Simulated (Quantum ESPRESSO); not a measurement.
# CdS (Hawleyite): converging a phonon run

Wanted: convergence of the phonon frequencies of CdS (Hawleyite).

Program: Quantum ESPRESSO 7.5. Level of theory: DFT LDA, scalar-relativistic, plane waves, PseudoDojo norm-conserving pseudopotentials. Results are calculated unless marked as measured.

## Step 1: The starting structure

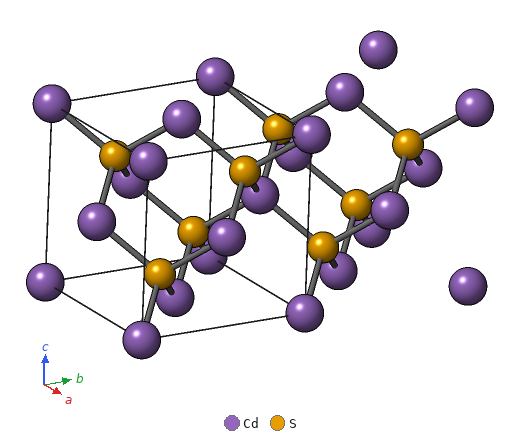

The starting structure, seen slightly off an axis (cadmium purple, sulfur orange). 1×2×1 cells are drawn. This picture shows the conventional cell, with its axes. Bonds to atoms that aren't drawn are left out. Some periodic images of atoms are drawn too.

Coordinates:

```cif
data_structure
_symmetry_space_group_name_H-M 'F-43m'
_symmetry_Int_Tables_number 216
_cell_length_a 5.8330
_cell_length_b 5.8330
_cell_length_c 5.8330
_cell_angle_alpha 90.000
_cell_angle_beta 90.000
_cell_angle_gamma 90.000
_cell_volume 198.46
loop_
_atom_site_label
_atom_site_type_symbol
_atom_site_symmetry_multiplicity
_atom_site_Wyckoff_symbol
_atom_site_fract_x
_atom_site_fract_y
_atom_site_fract_z
_atom_site_occupancy
Cd1 Cd 4 a 0.00000 0.00000 0.00000 1
S1 S 4 d 0.25000 0.25000 0.75000 1
```

## Step 2: A first look

Before anything dear is run, a loose run with smearing shows whether this is a metal and how far the cell is from rest.

Input file probe.in:

```
&control
   calculation = 'scf'
   prefix = 'x'
   outdir = './tmp'
   pseudo_dir = './pseudo'
   tprnfor = .true.
   tstress = .true.
   verbosity = 'high'
/
&system
   ibrav = 2
   celldm(1) = 11.02277248
   nat = 2
   ntyp = 2
   ecutwfc = 112.0
   occupations = 'smearing'
   smearing = 'gaussian'
   degauss = 0.01
/
&electrons
   conv_thr = 1.0d-07
   mixing_beta = 0.7
   electron_maxstep = 100
/
ATOMIC_SPECIES
 Cd    112.4140  Cd.upf
 S      32.0600  S.upf
ATOMIC_POSITIONS crystal
 Cd     0.000000000   0.000000000   0.000000000
 S      0.250000000   0.250000000   0.250000000
K_POINTS automatic
 6 6 6 0 0 0
```

Command:

```sh
$ OMP_NUM_THREADS=1 mpirun -n 8 pw.x -nk 8 -in probe.in > probe.out
```

The program printed:

```text
[banners, grids, parts of the stress and lines that vanish by symmetry left out]
Program PWSCF v.7.5
     bravais-lattice index     =            2
     lattice parameter (alat)  =      11.0228  a.u.
[...]
kinetic-energy cutoff     =     112.0000  Ry
     charge density cutoff     =     448.0000  Ry
     scf convergence threshold =      1.0E-07
[...]
Exchange-correlation= SLA  PW   NOGX NOGC
                           (   1   4   0   0   0   0   0)
[...]
24 Sym. Ops. (no inversion) found
[...]
(     0          1          0      )
                  (     0          0          1      )
[...]
(  0.0000000  1.0000000  0.0000000 )
                  (  0.0000000  0.0000000  1.0000000 )
[...]
(     1          0         -1      )
                  (     0          0         -1      )
[...]
(  0.0000000  1.0000000  0.0000000 )
[...]
(    -1          0          1      )
                  (    -1          0          0      )
[...]
(  0.0000000  0.0000000  1.0000000 )
                  (  0.0000000 -1.0000000  0.0000000 )
[...]
number of k points=    16  Gaussian smearing, width (Ry)=  0.0100
[...]
End of self-consistent calculation
[...]
the Fermi energy is     7.1471 ev
!    total energy              =    -372.77649468 Ry
[...]
convergence has been achieved in   7 iterations
[...]
atom    1 type  1   force =    -0.00000000    0.00000000    0.00000000
     atom    2 type  2   force =     0.00000000    0.00000000   -0.00000000
[...]
Total force =     0.000000     Total SCF correction =     0.000000
[...]
total   stress  (Ry/bohr**3)                   (kbar)     P=      -23.76
[...]
XML data file, charge density, pseudopotentials, collected wavefunctions

   JOB DONE.
```

The job ended after 4.7 s (8 MPI ranks of Arm Neoverse V2, shared host; 37 s of CPU time).

Read from the output:

| Item | Value |
| --- | --- |
| volume per atom | 24.81 Å³ |
| pressure | -2.376 GPa |
| gap on the k-mesh | 0.8604 eV |

A gap of 0.86 eV opens on this mesh, so the crystal is taken as an insulator; the start stands at -2.4 GPa.

## Step 3: Relaxing the cell and atoms

The relaxation runs at a cutoff a fifth above that of the response, since stress converges more slowly with the basis than frequencies do. Forces and stress are brought to rest with tight thresholds.

Input file relax.in:

```
&control
   calculation = 'vc-relax'
   prefix = 'x'
   outdir = './tmp'
   pseudo_dir = './pseudo'
   tprnfor = .true.
   tstress = .true.
   forc_conv_thr = 2.0d-05
   etot_conv_thr = 1.0d-07
   nstep = 40
/
&system
   ibrav = 2
   celldm(1) = 11.02277248
   nat = 2
   ntyp = 2
   ecutwfc = 134
   occupations = 'fixed'
   nbnd = 15
/
&electrons
   conv_thr = 1.0d-11
   mixing_beta = 0.7
   electron_maxstep = 100
/
&ions
/
&cell
   press_conv_thr = 0.2
/
ATOMIC_SPECIES
 Cd    112.4140  Cd.upf
 S      32.0600  S.upf
ATOMIC_POSITIONS crystal
 Cd     0.000000000   0.000000000   0.000000000
 S      0.250000000   0.250000000   0.250000000
K_POINTS automatic
 8 8 8 0 0 0
```

Command:

```sh
$ OMP_NUM_THREADS=1 mpirun -n 8 pw.x -nk 8 -in relax.in > relax.out
```

The program printed:

```text
[banners, grids, parts of the stress and lines that vanish by symmetry left out]
[banner, memory and clock lines left out]
Program PWSCF v.7.5

[...]
kinetic-energy cutoff     =     134.0000  Ry
     charge density cutoff     =     536.0000  Ry
     scf convergence threshold =      1.0E-11
[...]
energy convergence thresh.=      1.0E-07
     force convergence thresh. =      2.0E-05
     press convergence thresh. =      2.0E-01
     Exchange-correlation= SLA  PW   NOGX NOGC
                           (   1   4   0   0   0   0   0)
[...]
24 Sym. Ops. (no inversion) found
[...]
number of k points=    29
[...]
End of self-consistent calculation
[...]
highest occupied, lowest unoccupied level (ev):     6.7030    7.5651
!    total energy              =    -372.77673420 Ry
[...]
convergence has been achieved in  10 iterations
[...]
atom    1 type  1   force =     0.00000000    0.00000000    0.00000000
     atom    2 type  2   force =    -0.00000000    0.00000000   -0.00000000
     Total force =     0.000000     Total SCF correction =     0.000000
[...]
total   stress  (Ry/bohr**3)                   (kbar)     P=      -23.63
[...]
number of bfgs steps    =   0
[...]
CELL_PARAMETERS (alat= 11.02277248)
[...]
ATOMIC_POSITIONS (crystal)
Cd               0.0000000000        0.0000000000        0.0000000000
S                0.2500000000        0.2500000000        0.2500000000
[...]
New effective cutoffs (rho, wfc):  538.49  135.07
[...]
End of self-consistent calculation
[...]
highest occupied, lowest unoccupied level (ev):     6.8766    7.7643
!    total energy              =    -372.77728437 Ry
[...]
convergence has been achieved in   7 iterations
[...]
atom    1 type  1   force =    -0.00000000   -0.00000000   -0.00000000
     atom    2 type  2   force =     0.00000000    0.00000000    0.00000000
     Total force =     0.000000     Total SCF correction =     0.000000
[...]
total   stress  (Ry/bohr**3)                   (kbar)     P=      -16.57
[...]
number of bfgs steps    =   1
[...]
CELL_PARAMETERS (alat= 11.02277248)
[...]
ATOMIC_POSITIONS (crystal)
Cd              -0.0000000000       -0.0000000000        0.0000000000
S                0.2500000000        0.2500000000        0.2500000000
[...]
New effective cutoffs (rho, wfc):  545.06  136.72
[...]
End of self-consistent calculation
[...]
highest occupied, lowest unoccupied level (ev):     7.1433    8.0692
!    total energy              =    -372.77772866 Ry
[...]
convergence has been achieved in   8 iterations
[...]
atom    1 type  1   force =    -0.00000000    0.00000000    0.00000000
     atom    2 type  2   force =     0.00000000    0.00000000    0.00000000
     Total force =     0.000000     Total SCF correction =     0.000000
[...]
total   stress  (Ry/bohr**3)                   (kbar)     P=       -5.14
[...]
number of bfgs steps    =   2
[...]
CELL_PARAMETERS (alat= 11.02277248)
[...]
ATOMIC_POSITIONS (crystal)
[...]
New effective cutoffs (rho, wfc):  548.00  137.46
[...]
End of self-consistent calculation
[...]
highest occupied, lowest unoccupied level (ev):     7.2635    8.2062
!    total energy              =    -372.77777238 Ry
[...]
convergence has been achieved in   8 iterations
[...]
atom    1 type  1   force =     0.00000000    0.00000000    0.00000000
     atom    2 type  2   force =    -0.00000000   -0.00000000   -0.00000000
     Total force =     0.000000     Total SCF correction =     0.000000
[...]
total   stress  (Ry/bohr**3)                   (kbar)     P=        0.25
[...]
number of bfgs steps    =   3
[...]
CELL_PARAMETERS (alat= 11.02277248)
[...]
ATOMIC_POSITIONS (crystal)
[...]
New effective cutoffs (rho, wfc):  547.86  137.42
[...]
End of self-consistent calculation
[...]
highest occupied, lowest unoccupied level (ev):     7.2578    8.1997
!    total energy              =    -372.77777248 Ry
[...]
convergence has been achieved in   6 iterations
[...]
atom    1 type  1   force =    -0.00000000   -0.00000000    0.00000000
     atom    2 type  2   force =     0.00000000    0.00000000   -0.00000000
     Total force =     0.000000     Total SCF correction =     0.000000
[...]
total   stress  (Ry/bohr**3)                   (kbar)     P=       -0.00
[...]
number of bfgs steps    =   4
[...]
small trust_radius: resetting bfgs history
[...]
CELL_PARAMETERS (alat= 11.02277248)
[...]
ATOMIC_POSITIONS (crystal)
[...]
New effective cutoffs (rho, wfc):  547.86  137.42
[...]
End of self-consistent calculation
[...]
highest occupied, lowest unoccupied level (ev):     7.2578    8.1998
!    total energy              =    -372.77777248 Ry
[...]
convergence has been achieved in   1 iterations
[...]
atom    1 type  1   force =    -0.00000000   -0.00000000   -0.00000000
     atom    2 type  2   force =    -0.00000000   -0.00000000    0.00000000
     Total force =     0.000000     Total SCF correction =     0.000000
[...]
total   stress  (Ry/bohr**3)                   (kbar)     P=       -0.00
[...]
bfgs converged in   6 scf cycles and   5 bfgs steps
[...]
End of BFGS Geometry Optimization
     Final enthalpy           =    -372.7777724846 Ry
     File ./tmp/x.bfgs deleted, as requested
[...]
CELL_PARAMETERS (alat= 11.02277248)
[...]
ATOMIC_POSITIONS (crystal)
Cd              -0.0000000000       -0.0000000000        0.0000000000
S                0.2500000000        0.2500000000        0.2500000000
[...]
Final scf calculation at the relaxed structure.
[...]
kinetic-energy cutoff     =     134.0000  Ry
     charge density cutoff     =     536.0000  Ry
     scf convergence threshold =      1.0E-13
[...]
press convergence thresh. =      2.0E-01
     Exchange-correlation= SLA  PW   NOGX NOGC
                           (   1   4   0   0   0   0   0)
[...]
24 Sym. Ops. (no inversion) found
[...]
number of k points=    29
[...]
End of self-consistent calculation
[...]
highest occupied, lowest unoccupied level (ev):     7.2578    8.1998
!    total energy              =    -372.77776780 Ry
[...]
convergence has been achieved in  11 iterations
[...]
atom    1 type  1   force =    -0.00000000    0.00000000    0.00000000
     atom    2 type  2   force =     0.00000000    0.00000000    0.00000000
     Total force =     0.000000     Total SCF correction =     0.000000
[...]
total   stress  (Ry/bohr**3)                   (kbar)     P=        0.01
[...]
XML data file, charge density, pseudopotentials, collected wavefunctions
```

It took 48 s on 8 MPI ranks.

Relaxation path:

```csv
step,energy less that of the first step (eV),largest force (eV/Å),pressure (GPa),volume (Å³)
1,0.0000,0.0000,-2.36,49.62
2,-0.0075,0.0000,-1.66,49.02
3,-0.0135,0.0000,-0.51,48.14
4,-0.0141,0.0000,0.03,47.75
5,-0.0141,0.0000,0.00,47.77
6,-0.0141,0.0000,0.00,47.77
7,-0.0141,0.0000,0.00,47.77
```

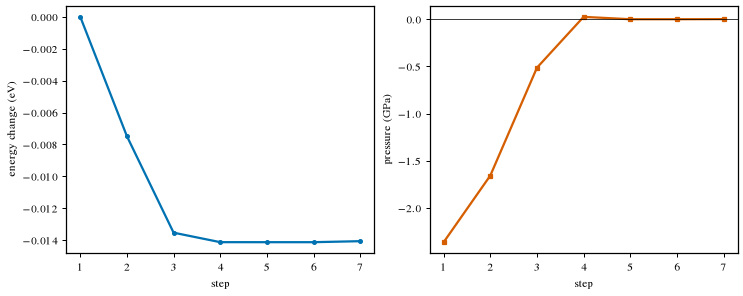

Energy and pressure along the relaxation.

```csv
"conventional cell, symmetrised",before,after,change
a (Å),5.833,5.760,-1.3 %
b (Å),5.833,5.760,-1.3 %
c (Å),5.833,5.760,-1.3 %
volume (Å³/atom),24.81,23.88,-3.7 %
```

Final coordinates:

```xyz
2
Lattice="-2.8798 0.0000 2.8798 0.0000 2.8798 2.8798 -2.8798 2.8798 0.0000" Properties=species:S:1:pos:R:3 pbc="T T T"
Cd    0.0000    0.0000    0.0000
S    -1.4399    1.4399    1.4399
```

The last row of the table of steps is pw.x's closing run on a basis chosen anew for the final cell, so its energy can jump.

This step gave:

```yaml
volume_per_atom: 23.88 Å³
pressure: 0.001 GPa
gap_on_the_k_mesh: 0.9420 eV
```

The volume changes by -3.7 % from the cell with which this run began.

## Step 4: Self-consistent run for the response

The response is built on this ground state, so it is converged far tighter than an energy would need. With a gap, occupations are fixed, which also allows the response to an electric field.

Input file scf.in:

```
&control
   calculation = 'scf'
   prefix = 'x'
   outdir = './tmp'
   pseudo_dir = './pseudo'
   tprnfor = .true.
   tstress = .true.
/
&system
   ibrav = 2
   celldm(1) = 10.88415168
   nat = 2
   ntyp = 2
   ecutwfc = 112.0
   occupations = 'fixed'
   nbnd = 15
/
&electrons
   conv_thr = 1.0d-12
   mixing_beta = 0.7
   electron_maxstep = 100
/
ATOMIC_SPECIES
 Cd    112.4140  Cd.upf
 S      32.0600  S.upf
ATOMIC_POSITIONS crystal
 Cd     0.000000000   0.000000000   0.000000000
 S      0.250000000   0.250000000   0.250000000
K_POINTS automatic
 8 8 8 0 0 0
```

Command:

```sh
$ OMP_NUM_THREADS=1 mpirun -n 8 pw.x -nk 8 -in scf.in > scf.out
```

The program printed:

```text
[banners, grids, parts of the stress and lines that vanish by symmetry left out]
[banner, memory and clock lines left out]
Program PWSCF v.7.5

[...]
kinetic-energy cutoff     =     112.0000  Ry
     charge density cutoff     =     448.0000  Ry
     scf convergence threshold =      1.0E-12
[...]
Exchange-correlation= SLA  PW   NOGX NOGC
                           (   1   4   0   0   0   0   0)
[...]
24 Sym. Ops. (no inversion) found
[...]
number of k points=    29
[...]
End of self-consistent calculation
[...]
highest occupied, lowest unoccupied level (ev):     7.2579    8.1998
!    total energy              =    -372.77773824 Ry
[...]
convergence has been achieved in  11 iterations
[...]
atom    1 type  1   force =    -0.00000000    0.00000000    0.00000000
     atom    2 type  2   force =     0.00000000   -0.00000000   -0.00000000
     Total force =     0.000000     Total SCF correction =     0.000000
[...]
total   stress  (Ry/bohr**3)                   (kbar)     P=        0.02
[...]
XML data file, charge density, pseudopotentials, collected wavefunctions
```

Wall time 9.7 s (8 MPI ranks).

Numbers from this step:

| Quantity | Value |
| --- | --- |
| pressure | 0.002 GPa |
| gap on the k-mesh | 0.9419 eV |

The cell stands at 0.002 GPa, close enough for phonons.

(Continued in part 2 of 4.)

[Host names and launcher messages were left out of these logs when they were recorded.]

[Logs are printed without paths, hosts, clocks, repeated set-up lines and the standing remarks that a program may print on its own settings, such as how far it seeks lower states.]

[Hosts, paths, dates, database ids (printed as entryN), source tags and the programs' standing remarks are cut or masked in the printed files.]
